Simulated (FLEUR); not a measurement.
## Energy of Os along an even scaling of the cell

System: Os (2 atoms in the cell).
Method: Kohn-Sham DFT of a periodic cell, Xalpha, all-electron, no spin polarisation (FLEUR MaX-R8.1 (later development tree)).

The 5 runs differ only in the geometry, by an even scaling of the cell at fixed fractional positions. The structure derives from an entry of the Crystallography Open Database.

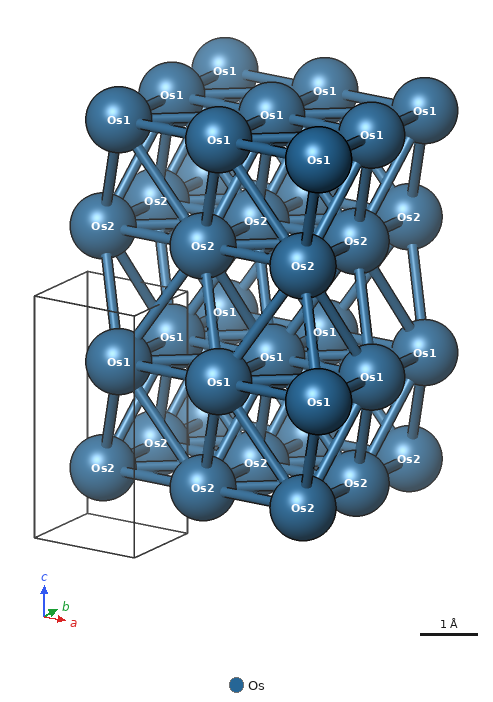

Figure 1. The structure of run 3 (ball-and-stick view of the cell of the calculation, repeated 3 × 3 × 2, seen slightly off an axis; atoms are numbered from 1 in the order of the input).

### Input of run 3
```
<?xml version="1.0" encoding="UTF-8" standalone="no"?>
<fleurInput fleurInputVersion="0.39">
   <comment>
      Os                                                                                                  
   </comment>
   <calculationSetup>
      <cutoffs Kmax="3.8" Gmax="11.8" GmaxXC="11.8" numbands="0"/>
      <scfLoop itmax="60" minDistance="0.00001" maxIterBroyd="15" imix="Anderson" alpha="0.05" precondParam="0.0" spinf="2.0" sdNocoIR="T"/>
      <coreElectrons ctail="T" frcor="F" kcrel="0" coretail_lmax="0"/>
      <xcFunctional name="x-a" relativisticCorrections="F"/>
      <magnetism jspins="1"/>
      <soc l_soc="F" theta="0.0" phi="0.0" spav="F"/>
      <expertModes spex="0" secvar="F"/>
      <geometryOptimization l_f="F" forcealpha="1.0" forcemix="BFGS" epsdisp="0.00001" epsforce="0.00001"/>
      <ldaU l_linMix="F" mixParam="0.05" spinf="1.0"/>
   </calculationSetup>
   <cell>
      <bzIntegration valenceElectrons="60.0" mode="hist" fermiSmearingEnergy="0.00183747">
         <kPointListSelection listName="default-1"/>
         <!-- k-points included here -->
         <xi:include xmlns:xi="http://www.w3.org/2001/XInclude" href="kpts.xml"> </xi:include>
      </bzIntegration>
      <!-- symmetry operations included here -->
      <xi:include xmlns:xi="http://www.w3.org/2001/XInclude" href="sym.xml"> </xi:include>
      <bulkLattice scale="1.0000000000">
         <bravaisMatrix>
            <row-1>    5.1667001972688604     0.0000000000000000     0.0000000000000000</row-1>
            <row-2>   -2.5833500986344302     4.4744936245974056     0.0000000000000000</row-2>
            <row-3>    0.0000000000000000     0.0000000000000000     8.1630499404346200</row-3>
         </bravaisMatrix>
      </bulkLattice>
   </cell>
   <atomSpecies>
      <species name="Osmium (Os)" element="Os" atomicNumber="76">
         <mtSphere radius="2.27" gridPoints="773" logIncrement="0.017"/>
         <atomicCutoffs lmax="9" lnonsphr="7"/>
         <electronConfig flipSpins="F">
            <coreConfig>(1s1/2) (2s1/2) (2p1/2) (2p3/2) (3s1/2) (3p1/2) (3p3/2) (4s1/2) (3d3/2) (3d5/2) (4p1/2) (4p3/2) (4d3/2) (4d5/2)</coreConfig>
            <valenceConfig>(5s1/2) (5p1/2) (5p3/2) (6s1/2) (4f5/2) (4f7/2) (5d3/2) (5d5/2)</valenceConfig>
            <stateOccupation state="(5d3/2)" spinUp="1.200000" spinDown="1.200000"/>
            <stateOccupation state="(5d5/2)" spinUp="1.800000" spinDown="1.800000"/>
         </electronConfig>
         <energyParameters s="6" p="6" d="5" f="5"/>
         <lo type="SCLO" l="0" n="5" eDeriv="0"/>
         <lo type="SCLO" l="1" n="5" eDeriv="0"/>
         <lo type="SCLO" l="1" n="5" eDeriv="1"/>
         <lo type="SCLO" l="3" n="4" eDeriv="0"/>
         <lo type="SCLO" l="3" n="4" eDeriv="1"/>
         <lo type="SCLO" l="2" n="5" eDeriv="2"/>
      </species>
   </atomSpecies>
   <atomGroups>
      <atomGroup species="Osmium (Os)">
         <relPos label="                   1">-1.000/3.000 1.000/3.000 -1.000/4.000</relPos>
         <relPos label="                   2">1.000/3.000 -1.000/3.000 1.000/4.000</relPos>
         <force calculate="T" relaxXYZ="TTT"/>
      </atomGroup>
   </atomGroups>
   <output dos="F" band="F" slice="F">
      <checks vchk="F" cdinf="F"/>
      <bandDOS minEnergy="-.5*Htr" maxEnergy="0.5*Htr" sigma="0.015" storeEVData="T"/>
      <vacuumDOS vacdos="F" integ="F" star="F" nstars="0" locx1="0.0" locy1="0.0" locx2="0.0" locy2="0.0" nstm="0" tworkf="0.0"/>
      <unfoldingBand unfoldBand="F" supercellX="1" supercellY="1" supercellZ="1"/>
      <plotting iplot="0" polar="F">
         <plot TwoD="T" vec1="  1.0  0.0  0.0" vec2="  0.0  1.0  0.0" vec3="  0.0  0.0  1.0" zero="  0.0  0.0  0.0" file="plot"/>
      </plotting>
      <chargeDensitySlicing numkpt="0" minEigenval="0.0" maxEigenval="0.0" nnne="0" pallst="F"/>
      <specialOutput eonly="F"/>
      <moessbauerParams electricFieldGradient="T" isomerShift="T" coreHyperfine="T" valenceHyperfine="T"/>
      <magneticCircularDichroism mcd="F" energyLo="-10.0" energyUp="0.0"/>
   </output>
  <!-- We include the file relax.xml here to enable relaxations (see documentation) -->
  <xi:include xmlns:xi="http://www.w3.org/2001/XInclude" href="relax.xml"> <xi:fallback/> </xi:include>
</fleurInput>
```

Command:
```bash
inpgen -f crystal.txt -profile fastHighL; fleur_MPI
```

Run 2 has the same physical settings and fractional positions; its lattice vectors (Å) are:
```
   2.697148    0.000000    0.000000
  -1.348574    2.335799    0.000000
   0.000000    0.000000    4.261319
```

### Results, with one run withheld

| run | volume per atom (Å³) | free energy per atom, from the lowest run given (meV) |
| --- | --- | --- |
| 1 | 13.143 | 113.06 |
| 2 | 13.423 | ? |
| 3 | 13.982 | 0.00 |
| 4 | 14.542 | 5.36 |
| 5 | 14.821 | 26.38 |

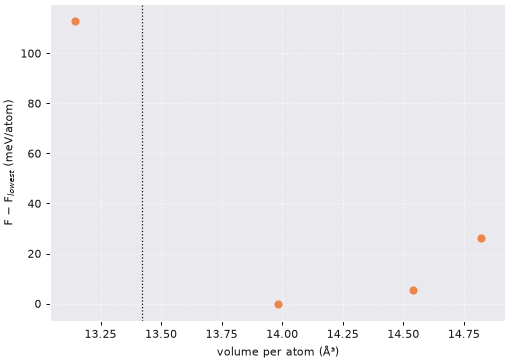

Figure 2. Free energy per atom of the runs given; the dotted line marks run 2.

Fit the runs given and predict run 2.

A quadratic polynomial in V^(−2/3) (the Birch–Murnaghan form), fitted to the 4 runs given, misses them by at most 0.50 meV per atom. With x = V^(−2/3) − 0.17136 Å⁻², it reads F = −3.4423 + 2605.9 x + 1.4151e+06 x² (meV per atom). At run 2 it gives 57.23 meV per atom, and the run itself gives 57.22. The fit has its minimum at 14.212 Å³ per atom, where V d²F/dV² gives 412 GPa. Cell shape and fractional positions are held, so this is the stiffness under even scaling; the relaxed bulk modulus wasn't computed.

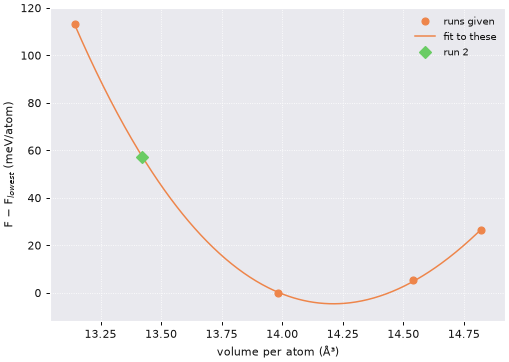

Figure 3. The fit and the withheld run.

### Output (run 2)
```
Welcome to FLEUR        (www.flapw.de)
      MaX-Release 8.1          (www.max-centre.eu)

 ========== k-point set info ==========
 Selected k-point list: default-1
 k-point list type: mesh
 11 x 11 x 6
 Number of k points: 64

 ------------Calculation Setup---------------------------
 Number of MPI-tasks      :            1
 Number of PE/node        :            1
 Number of OMP-threads    :            1
 Most efficient MPI parallelization for:
           1           2           4           8          16          32          64
 Additional eigenvalue parallelization possible
 Number of basis functions:          262
 Approximate size of matrices (H+S) per k-point:         0.001 GB
 --------------------------------------------------------

 Iteration:     1   Distance:      16.23858184 me/bohr^3

 Iteration:     2   Distance:      14.72622630 me/bohr^3

 Iteration:     3   Distance:       6.30204644 me/bohr^3

 Iteration:     4   Distance:       1.64962100 me/bohr^3

 Iteration:     5   Distance:       1.45169142 me/bohr^3

 Iteration:     6   Distance:       0.13367479 me/bohr^3

 Iteration:     7   Distance:       0.12132369 me/bohr^3

 Iteration:     8   Distance:       0.01427399 me/bohr^3

 Iteration:     9   Distance:       0.00717089 me/bohr^3

 Iteration:    10   Distance:       0.00246406 me/bohr^3

 Iteration:    11   Distance:       0.00048840 me/bohr^3

 Iteration:    12   Distance:       0.00012189 me/bohr^3

 Iteration:    13   Distance:       0.00003366 me/bohr^3

 Iteration:    14   Distance:       0.00000184 me/bohr^3

 ********************************************************************
 Run finished successfully
 Stop message:
   all done
 ********************************************************************
```

Notes: Spin–orbit coupling is left out, which matters for Os.

Time and hardware: 5 timed runs behind this (Xalpha equation of state; inputs of 2 atoms) took 21 to 22 s of wall time each (median 21 s), on one thread of AMD EPYC 7R43 (Zen 3). The hosts were shared, so the times are rough.
